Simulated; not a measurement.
# Magnetic state of EuSi3Ni from several starts

Wanted: the moments of EuSi3Ni and the energy of each order that was tried.

Program: an electronic-structure code. Level of theory: PBEsol with U = 6 eV on Eu f; plane-wave spin-polarised DFT, collinear, default PAW files, self-consistent single point. Results are calculated unless marked as measured.

## (1) The starting structure

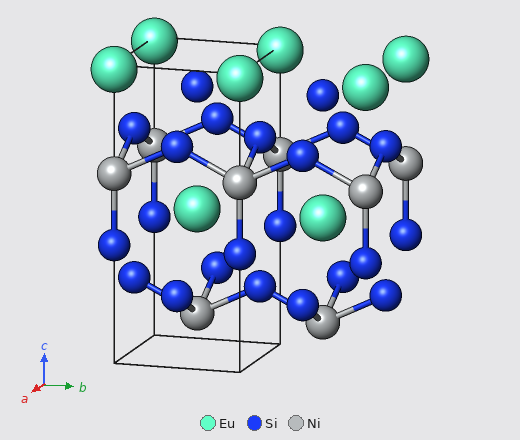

The cell as given, slightly off an axis (europium green, silicon blue, nickel light grey). 1×2×1 cells are drawn. This picture shows the conventional cell, with its axes. Some periodic images of atoms are drawn too.

## (2) Order 1, typed as ferro ++

The first start has every moment pointing the same way.

Input file input.yaml:

```yaml
crystal:
  lattice:
    - [-2.06472071, 2.06472071, 4.78771846]
    - [2.06472071, -2.06472071, 4.78771846]
    - [2.06472071, 2.06472071, -4.78771846]
  atoms:
    - { symbol: Eu, position: [0.98565035, 0.98565035, 0.0], spin: 7.0 }
    - { symbol: Si, position: [0.74090589, 0.24090589, 0.5] }
    - { symbol: Si, position: [0.24090589, 0.74090589, 0.5] }
    - { symbol: Si, position: [0.39658321, 0.39658321, 0.0] }
    - { symbol: Ni, position: [0.63595466, 0.63595466, 0.0], spin: 1.0 }
magnetization:
  spin_polarized: true
kpoints:
  mp_grid: { grid: [14, 14, 14] }
hamiltonian:
  xc: pbesol
  hubbard:
    sites: [{ species: Eu, l: f, u_eff: 6.0 }]
    projectors: ortho-atomic
scf:
  occupations: { method: fermi_dirac, width: 0.1 }
  lower_state_search: "off"
checkpoint:
  write: ground.run
  compress: false
  write_wavefunctions: false
  write_every: 100000
output:
  write_density: true
  write_potential: true
  elf: true
  volumetric_format: npy
```

On the command line:

```console
$ dft run input.yaml --threads 4 --pin off --max-ram 8192MiB --backend cpu --events-out ev --progress --plain --runs-dir out
```

Numbers of over 12 decimals in the logs are rounded to 6 here.

The program printed:

```text
Engine: dft, x86_64-unknown-linux-gnu
Pseudopotentials: kind: paw
Pseudopotential: Eu, paw, valence charge 17, recommended cutoff 420 eV (normal), Eu.paw
Pseudopotential: Si, paw, valence charge 4, recommended cutoff 420 eV (normal), Si.paw
Pseudopotential: Ni, paw, valence charge 18, recommended cutoff 420 eV (normal), Ni.paw
Functional definition: PBEsol
  exchange = pbesol_x
  correlation = pbesol_c
Crystal: 5 atoms, lattice volume = 81.642 Å³
Basis set: ecut = 420 eV, 1629 PW (Γ)
Bands: 33, of which v1, the nominal top of the filled ones, is band 24 counted from 1 (23 counted from 0)
Symmetry: 8 space group operations
Space group: I4mm (ITA 107), of the structure as read, at distance tolerance 4.3e-5 Å
Magnetic group: BNS 107.227 (UNI 887), of the structure as read, at distance tolerance 4.3e-5 Å
k-points: 244 of 2744 (time reversal used)
Non-local potential: Eu, projectors of the file, l = 0: 3, l = 1: 2, l = 2: 2, l = 3: 3
Non-local potential: Si, projectors of the file, l = 0: 2, l = 1: 2, l = 2: 2
Non-local potential: Ni, projectors of the file, l = 0: 3, l = 1: 2, l = 2: 3, l = 3: 1
PAW form: soft (Blöchl's): semilocal exchange-correlation on the pseudo side does not see the compensation charge
PAW frozen core: Eu, regenerated for the run's functional, and the local potential with it (the file was generated under x = pbe(κ = 0.804, μ = 0.219515), c = pbe(β = 0.066725))
PAW frozen core: Si, regenerated for the run's functional, and the local potential with it (the file was generated under x = pbe(κ = 0.804, μ = 0.219515), c = pbe(β = 0.066725))
PAW frozen core: Ni, regenerated for the run's functional, and the local potential with it (the file was generated under x = pbe(κ = 0.804, μ = 0.219515), c = pbe(β = 0.066725))
PAW one-centre angular grid: Eu, 590 points (default); XC on 64 Gauss nodes
PAW one-centre angular grid: Si, 110 points (default); XC on 64 Gauss nodes
PAW one-centre angular grid: Ni, 590 points (default); XC on 64 Gauss nodes
Initial density: superposition of atomic densities (chi_scale 0.1, normalization cell)
Starting moments: Σ|m| = 8 μB on 2 of 5 sites
Initial wavefunctions: pseudopotential atomic-orbital guess
Functional: x = pbesol(κ = 0.804, μ = 0.123457), c = pbesol(β = 0.046)
SCF iter   1: F=—  HF=-16335.239825 eV  |F-HF|=—  |Δ(HF+E_count)|=         —  Δρ=2.22e-1 (↑2.22e-1 ↓1.87e-1)  dr2=6.88e0  dr2_m=3.01e1  M=7.273 μB ∫|m|=7.484 μB  β_m=0.30  ethr=3.10e-3  ⟨swp⟩=6.6  Hψ=71551  notcnv=0
preconditioner: auto → Kerker (q_TF=auto, 2.488 Å⁻¹)  [metal: Δε(μ)=0.001 eV  Ē_g=10.359 eV  σ=0.100 eV  W_gap=0.00  n_scr=22 (ndim 8)  ℏωp=25.0 eV  f_vac=0.000  D(μ)=1.45/eV (n_scr^D=10)]
spin=Collinear: Kerker preconditioning applied to the charge; magnetization (m = ρ↑ − ρ↓) channel mixes plain (no charge-response kernel on spin).
SCF iter   2: F=—  HF=-16335.898081 eV  |F-HF|=—  |Δ(HF+E_count)|=   6.58e-1  Δρ=1.55e-1 (↑1.55e-1 ↓1.23e-1)  dr2=1.65e0  dr2_m=1.41e1  M=7.198 μB ∫|m|=7.430 μB  β_m=0.30  ethr=3.10e-3  ⟨swp⟩=3.2  Hψ=34551  notcnv=0  defer=1090
SCF iter   3: F=—  HF=-16336.347969 eV  |F-HF|=—  |Δ(HF+E_count)|=   4.50e-1  Δρ=1.01e-1 (↑1.01e-1 ↓9.36e-2)  dr2=1.58e0  dr2_m=6.83e0  M=7.094 μB ∫|m|=7.327 μB  β_m=0.30  ethr=3.10e-3  ⟨swp⟩=2.9  Hψ=28676  notcnv=0  defer=1047
SCF iter   4: F=—  HF=-16336.407356 eV  |F-HF|=—  |Δ(HF+E_count)|=   5.94e-2  Δρ=6.57e-2 (↑5.95e-2 ↓6.57e-2)  dr2=1.31e-1  dr2_m=2.90e0  M=7.000 μB ∫|m|=7.247 μB  β_m=0.30  ethr=3.10e-3  ⟨swp⟩=3.5  Hψ=27699  notcnv=0  defer=955
SCF iter   5: F=—  HF=-16336.661136 eV  |F-HF|=—  |Δ(HF+E_count)|=   2.54e-1  Δρ=6.34e-2 (↑6.34e-2 ↓4.58e-2)  dr2=2.78e-1  dr2_m=2.21e0  M=7.064 μB ∫|m|=7.286 μB  β_m=0.30  ethr=2.79e-4  ⟨swp⟩=3.0  Hψ=33620  notcnv=0  defer=963
SCF iter   6: F=—  HF=-16336.608024 eV  |F-HF|=—  |Δ(HF+E_count)|=   5.31e-2  Δρ=3.35e-2 (↑3.35e-2 ↓3.27e-2)  dr2=2.67e-2  dr2_m=8.12e-1  M=6.981 μB ∫|m|=7.211 μB  β_m=0.30  ethr=2.79e-4  ⟨swp⟩=3.3  Hψ=32722  notcnv=0  defer=966
SCF iter   7: F=—  HF=-16336.647655 eV  |F-HF|=—  |Δ(HF+E_count)|=   3.96e-2  Δρ=2.49e-2 (↑1.99e-2 ↓2.49e-2)  dr2=2.84e-2  dr2_m=3.72e-1  M=6.938 μB ∫|m|=7.173 μB  β_m=0.30  ethr=5.68e-5  ⟨swp⟩=2.5  Hψ=28089  notcnv=0  defer=963
SCF iter   8: F=—  HF=-16336.661230 eV  |F-HF|=—  |Δ(HF+E_count)|=   1.36e-2  Δρ=1.74e-2 (↑1.71e-2 ↓1.74e-2)  dr2=1.21e-3  dr2_m=2.22e-1  M=6.940 μB ∫|m|=7.170 μB  β_m=0.30  ethr=5.68e-5  ⟨swp⟩=1.9  Hψ=20496  notcnv=0  defer=959
Mixer restart at iter 8: flushing history
spin-set hold released at iteration 8 (site moments contracting): the magnetisation degrees of freedom join the quasi-Newton model from the next iteration; the mixer history was flushed
SCF iter   9: F=—  HF=-16336.671673 eV  |F-HF|=—  |Δ(HF+E_count)|=   1.04e-2  Δρ=1.28e-2 (↑1.28e-2 ↓1.23e-2)  dr2=1.87e-4  dr2_m=1.18e-1  M=6.931 μB ∫|m|=7.159 μB  β_m=0.65  ethr=2.58e-6  ⟨swp⟩=2.1  Hψ=25982  notcnv=0  defer=959
SCF iter  10: F=—  HF=-16336.690184 eV  |F-HF|=—  |Δ(HF+E_count)|=   1.85e-2  Δρ=6.25e-3 (↑4.71e-3 ↓6.25e-3)  dr2=6.83e-2  dr2_m=1.61e-3  M=6.892 μB ∫|m|=7.125 μB  β_m=0.45  ethr=3.98e-7  ⟨swp⟩=3.6  Hψ=40135  notcnv=0  defer=959
SCF iter  11: F=—  HF=-16336.683516 eV  |F-HF|=—  |Δ(HF+E_count)|=   6.67e-3  Δρ=1.47e-3 (↑1.47e-3 ↓9.26e-4)  dr2=1.79e-4  dr2_m=1.06e-3  M=6.900 μB ∫|m|=7.132 μB  β_m=0.73  ethr=3.98e-7  ⟨swp⟩=3.3  Hψ=39107  notcnv=0  defer=832
SCF iter  12: F=—  HF=-16336.683689 eV  |F-HF|=—  |Δ(HF+E_count)|=   1.73e-4  Δρ=7.18e-4 (↑6.34e-4 ↓7.18e-4)  dr2=2.05e-4  dr2_m=2.83e-4  M=6.900 μB ∫|m|=7.136 μB  β_m=0.84  ethr=3.80e-7  ⟨swp⟩=2.0  Hψ=27397  notcnv=0  defer=832
SCF iter  13: F=—  HF=-16336.683905 eV  |F-HF|=—  |Δ(HF+E_count)|=   2.15e-4  Δρ=1.08e-3 (↑1.08e-3 ↓2.80e-4)  dr2=8.83e-4  dr2_m=1.99e-4  M=6.893 μB ∫|m|=7.133 μB  β_m=0.63  ethr=3.80e-7  ⟨swp⟩=2.0  Hψ=27294  notcnv=0  defer=832  recentre
SCF iter  14: F=—  HF=-16336.683680 eV  |F-HF|=—  |Δ(HF+E_count)|=   2.25e-4  Δρ=3.26e-4 (↑3.26e-4 ↓2.63e-4)  dr2=3.33e-5  dr2_m=5.61e-5  M=6.898 μB ∫|m|=7.136 μB  β_m=0.74  ethr=3.80e-7  ⟨swp⟩=2.0  Hψ=26181  notcnv=0  defer=832
SCF iter  15: F=—  HF=-16336.683662 eV  |F-HF|=—  |Δ(HF+E_count)|=   1.89e-5  Δρ=8.70e-5 (↑5.20e-5 ↓8.70e-5)  dr2=3.63e-6  dr2_m=2.75e-6  M=6.896 μB ∫|m|=7.137 μB  β_m=0.87  ethr=7.09e-8  ⟨swp⟩=2.1  Hψ=21701  notcnv=0  defer=832
SCF iter  16: F=—  HF=-16336.683661 eV  |F-HF|=—  |Δ(HF+E_count)|=   1.83e-7  Δρ=1.74e-5 (↑5.73e-6 ↓1.74e-5)  dr2=2.63e-7  dr2_m=4.54e-8  M=6.896 μB ∫|m|=7.137 μB  β_m=0.93  ethr=7.72e-9  ⟨swp⟩=1.7  Hψ=19290  notcnv=0  defer=832
SCF iter  17: F=-16336.683661 eV  HF=-16336.683661 eV  |F-HF|=7.77e-10  |Δ(HF+E_count)|=   1.61e-8  Δρ=1.30e-6 (↑1.30e-6 ↓6.92e-7)  dr2=9.14e-10  dr2_m=6.40e-10  M=6.896 μB ∫|m|=7.137 μB  ethr=2.13e-10  ⟨swp⟩=10.4  Hψ=68243  notcnv=0
SCF 1 converged in 17 iterations: F = -16336.683661 eV  dr2 = 9.14e-10
  greatest PAW one-centre occupation: 1.001 electrons in one spin orbital (limit 2), on the Ni atom at site 4 (counted from 0), in its partial waves of l = 1
SCF converged after 17 iterations
Magnetization: 6.8958 μB (26.9479 up, 20.0521 down)
Absolute magnetization: 7.1388 μB (∫|ρ↑−ρ↓|, with the PAW one-centre terms)
Spin contamination: 0.1411 ħ² per cell (⟨S²⟩ above its minimum at these occupations)
Per-site moments (μB) at R_I (Å): [(6.813901, 1.254808), (-0.018600, 0.947225), (-0.018600, 0.947225), (-0.015829, 0.945486), (-0.023551, 0.945486)]
Free energy (F): -16336.683661 eV
Harris-Foulkes:  -16336.683661 eV  (|F-HF|=7.77e-10)
Internal energy: -16336.630577 eV  (E = F + TS)
E sigma→0 (E₀):  -16336.657119 eV
Entropy (-TS):   -0.053085 eV (-10.617 meV/atom)
Fermi energy:    12.538114 eV
--- Per-component energies (eV) ---
  E_band       = -294.594371
  E_kinetic    = 765.668420
  E_local      = -6969.564880  (includes V_loc(G=0)·N_el)
  E_nonlocal   = 1186.193721
  E_hartree    = 2977.631343
  E_xc         = -430.546479
  E_vxc        = -460.214667  (∫ρ·V_xc dr)
  E_hubbard    = 0.404908  (on-site DFT+U / exact-exchange correction)
  E_vhub       = -19.884573  (the Hubbard potential's part of the band-sum identity)
  E_paw        = -9377.241844  (= ΣΔE_a)
  E_vpaw       = -752.055670  (= ΣTr[D̂ρ^β])
  E_aug_tail   = 0.000505  (compensation charges beyond the density's cutoff)
  E_ewald      = -4490.055074
  E_core_change = 0.878802  (= ΣΔE_core)
  E_smearing   = -0.053085  (= −TS)
  E_closure    = 0.000000  (closes the sum)
  Σ components = -16336.683661   (vs F -16336.683661, Δ=0.00e0)
--- Band table (eV; the first three rows and the last of 488) ---
  k-point 0 ↑: bands = [... 20 lower, 10.8190, 10.9286, 10.9286, 11.0091, 11.1209, 11.1666, 13.1225, 13.2019, ... 5 higher]
  k-point 1 ↑: bands = [... 20 lower, 10.8455, 10.9248, 10.9308, 11.0466, 11.1823, 11.2029, 12.5803, 12.5895, ... 5 higher]
  k-point 2 ↑: bands = [... 20 lower, 10.9106, 10.9192, 10.9404, 11.0623, 11.2583, 11.2828, 11.7171, 12.4829, ... 5 higher]
  k-point 243 ↓: bands = [... 20 lower, 13.9500, 13.9500, 15.0465, 15.6061, 16.0634, 16.0634, 16.4064, 16.4973, ... 5 higher]
Occupation matrices written to <dir>
```

The job ended after 49 s (4 threads of Intel Xeon Platinum 8488C (Sapphire Rapids), shared host; peak memory 1.4 GiB).

Reading the cycles: dr2 is the Hartree energy of the density residual (eV), the measure of convergence; HF is the Harris–Foulkes estimate of the energy, which meets the free energy F at convergence.

Site moment by atom:

```
atom  site moment (μB)
 Eu1              6.81
 Si2             -0.02
 Si3             -0.02
 Si4             -0.02
 Ni5             -0.02
```

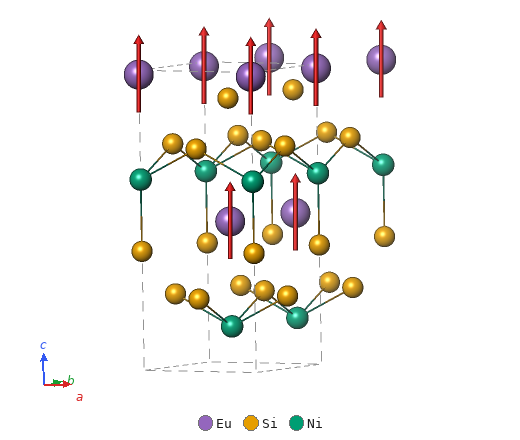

Site moment as arrows, the longest 6.81 μB. Up and down stand for the sign. Arrows give size and sign along the axis of quantisation, drawn up and down the page. 1×2×1 conventional cells are drawn. Some periodic images of atoms are drawn too.

The run ends ferromagnetic, with moments up to 6.81 μB; some typed moments fell under 0.15 μB.

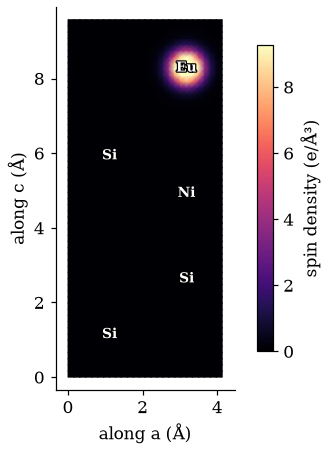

Spin density in the ac plane of the conventional cell at fractional y = 0.000, with atoms of Eu and Si and Ni within 0.2 Å of it. The map starts off the cell's origin, so that atoms lie inside it.

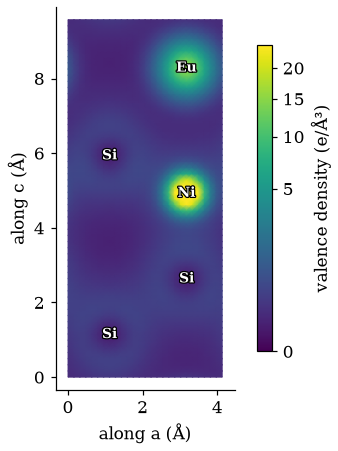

Valence density in the ac plane of the conventional cell at fractional y = 0.000, with atoms of Eu and Si and Ni within 0.2 Å of it. It is the smooth field of the valence electrons, not physical close to the nuclei. The map starts off the cell's origin, so that atoms lie inside it. The colour scale is stretched toward low values.

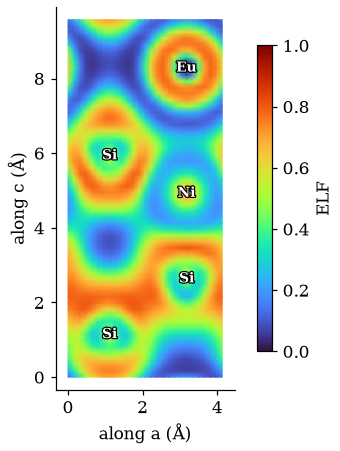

ELF in the ac plane of the conventional cell at fractional y = 0.000, with atoms of Eu and Si and Ni within 0.2 Å of it. It is the smooth field of the valence electrons, not physical close to the nuclei. The map starts off the cell's origin, so that atoms lie inside it.

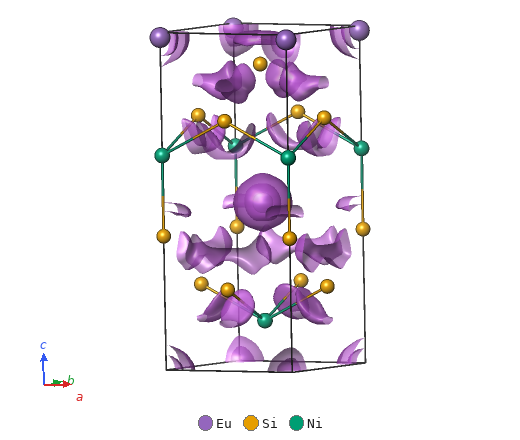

Surface of ELF = 0.73.

## (3) Order 2, typed as ferri +−

Opposed moments come next; the k mesh has the same density, so that energies compare.

input.yaml, as its differences from that of step 2:

```diff
@@ -10,3 +10,3 @@
     - { symbol: Si, position: [0.39658321, 0.39658321, 0.0] }
-    - { symbol: Ni, position: [0.63595466, 0.63595466, 0.0], spin: 1.0 }
+    - { symbol: Ni, position: [0.63595466, 0.63595466, 0.0], spin: -1.0 }
 magnetization:
@@ -28,6 +28 @@
   write_every: 100000
-output:
-  write_density: true
-  write_potential: true
-  elf: true
-  volumetric_format: npy
```

The program printed:

```text
[...]
Crystal: 5 atoms, lattice volume = 81.642 Å³
Basis set: ecut = 420 eV, 1629 PW (Γ)
Bands: 33, of which v1, the nominal top of the filled ones, is band 24 counted from 1 (23 counted from 0)
Symmetry: 8 space group operations
[...]
k-points: 244 of 2744 (time reversal used)
[...]
Starting moments: Σ|m| = 8 μB on 2 of 5 sites
[...]
SCF iter   1: F=—  HF=-16335.313010 eV  |F-HF|=—  |Δ(HF+E_count)|=         —  Δρ=2.31e-1 (↑2.31e-1 ↓1.72e-1)  dr2=6.76e0  dr2_m=2.98e1  M=7.065 μB ∫|m|=7.579 μB  β_m=0.30  ethr=3.10e-3  ⟨swp⟩=6.6  Hψ=72190  notcnv=0
[...]
SCF iter  17: F=-16336.683661 eV  HF=-16336.683661 eV  |F-HF|=1.88e-9  |Δ(HF+E_count)|=   2.22e-8  Δρ=1.75e-6 (↑8.85e-7 ↓1.75e-6)  dr2=2.67e-9  dr2_m=7.55e-10  M=6.896 μB ∫|m|=7.137 μB  ethr=2.13e-10  ⟨swp⟩=8.8  Hψ=71894  notcnv=0
SCF 1 converged in 17 iterations: F = -16336.683661 eV  dr2 = 2.67e-9
[...]
SCF converged after 17 iterations
Magnetization: 6.8958 μB (26.9479 up, 20.0521 down)
Absolute magnetization: 7.1388 μB (∫|ρ↑−ρ↓|, with the PAW one-centre terms)
[...]
Per-site moments (μB) at R_I (Å): [(6.813897, 1.254808), (-0.018599, 0.947225), (-0.018599, 0.947225), (-0.015827, 0.945486), (-0.023567, 0.945486)]
Free energy (F): -16336.683661 eV
[...]
Internal energy: -16336.630577 eV  (E = F + TS)
E sigma→0 (E₀):  -16336.657119 eV
Entropy (-TS):   -0.053085 eV (-10.617 meV/atom)
Fermi energy:    12.538122 eV
[...]
Occupation matrices written to <dir>
```

The job ended after 47 s (4 threads; peak memory 1.4 GiB).

Site moment by atom:

```
atom  site moment (μB)
 Eu1              6.81
 Si2             -0.02
 Si3             -0.02
 Si4             -0.02
 Ni5             -0.02
```

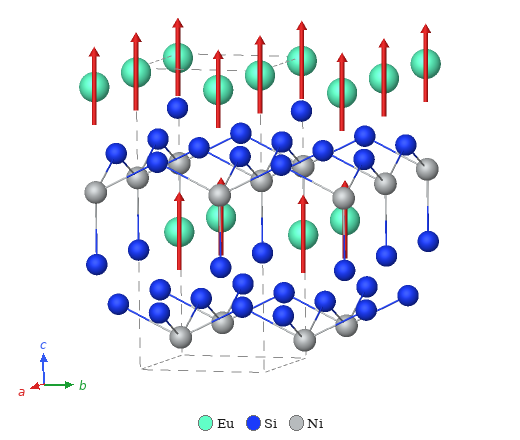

Site moment as arrows, the longest 6.81 μB. Up and down stand for the sign. Arrows give size and sign along the axis of quantisation, drawn up and down the page. 2×2×1 conventional cells are drawn. Some periodic images of atoms are drawn too.

The run ends ferromagnetic, with moments up to 6.81 μB; some typed moments fell under 0.15 μB.

## (4) Run 3 (antiferro q=(0,1/2,0) +−+−)

Wavevectors q are in fractions of the reciprocal vectors of the first cell as typed.

The cell is doubled to 10 atoms to hold this order.

input.yaml, the sections that differ from step 3:

```yaml
crystal:
  lattice:
    - [-2.06472071, 2.06472071, 4.78771846]
    - [4.12944142, -4.12944142, 9.57543692]
    - [2.06472071, 2.06472071, -4.78771846]
  atoms:
    - { symbol: Eu, position: [0.98565035, 0.492825175, 0.0], spin: 7.0 }
    - { symbol: Eu, position: [0.98565035, 0.992825175, 0.0], spin: -7.0 }
    - { symbol: Si, position: [0.74090589, 0.120452945, 0.5] }
    - { symbol: Si, position: [0.74090589, 0.620452945, 0.5] }
    - { symbol: Si, position: [0.24090589, 0.370452945, 0.5] }
    - { symbol: Si, position: [0.24090589, 0.870452945, 0.5] }
    - { symbol: Si, position: [0.39658321, 0.198291605, 0.0] }
    - { symbol: Si, position: [0.39658321, 0.698291605, 0.0] }
    - { symbol: Ni, position: [0.63595466, 0.31797733, 0.0], spin: 1.0 }
    - { symbol: Ni, position: [0.63595466, 0.81797733, 0.0], spin: -1.0 }
kpoints:
  mp_grid: { grid: [14, 7, 14] }
# magnetization, hamiltonian, scf, checkpoint: as in step 3
```

The program printed:

```text
[...]
Crystal: 10 atoms, lattice volume = 163.283 Å³
Basis set: ecut = 420 eV, 3225 PW (Γ)
Bands: 66, of which v1, the nominal top of the filled ones, is band 47 counted from 1 (46 counted from 0)
Symmetry: 2 space group operations
[...]
k-points: 372 of 1372 (time reversal used)
[...]
Starting moments: Σ|m| = 16 μB on 4 of 10 sites
[...]
Free energy (F): -32673.359566 eV
[...]
Internal energy: -32673.252303 eV  (E = F + TS)
E sigma→0 (E₀):  -32673.305934 eV
Entropy (-TS):   -0.107263 eV (-10.726 meV/atom)
Fermi energy:    12.539089 eV
[...]
Occupation matrices written to <dir>
[key lines of the parts left out:]
SCF converged after 18 iterations
Magnetization: 0.0000 μB (47.0000 up, 47.0000 down)
```

Elapsed: 3.8 min, on 4 threads; peak memory 6.2 GiB.

Site moment by atom:

```
atom  site moment (μB)
 Eu1              6.82
 Eu2             -6.82
 Si3              0.00
 Si4              0.00
 Si5              0.00
 Si6              0.00
 Si7              0.00
 Si8              0.00
 Ni9              0.00
Ni10              0.00
```

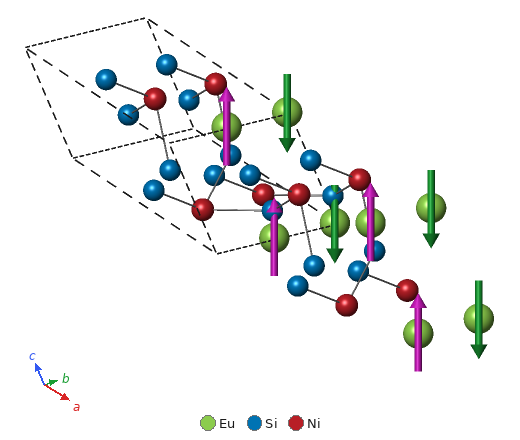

Site moment as arrows, the longest 6.82 μB. Up and down stand for the sign. Arrows give size and sign along the axis of quantisation, drawn up and down the page. The two directions have two colours. 2×1×1 cells are drawn. Some periodic images of atoms are drawn too.

The run ends antiferromagnetic, with moments up to 6.82 μB; some typed moments fell under 0.15 μB, 0.776 meV an atom above the first run in free energy.

[end of part 1 of 2]

[Logs and program files are shortened in this print: banners, set-up blocks, solver, clock and traceback lines can be left out without a mark of their own.]

[Logs are printed without paths, hosts, clocks, repeated set-up lines and the standing remarks that a program may print on its own settings, such as how far it seeks lower states.]

[Hosts, paths, dates, database ids (printed as entryN), source tags and the programs' standing remarks are cut or masked in the printed files.]

[Where a cell is said to come from a database of computed structures, the database is the Materials Project.]
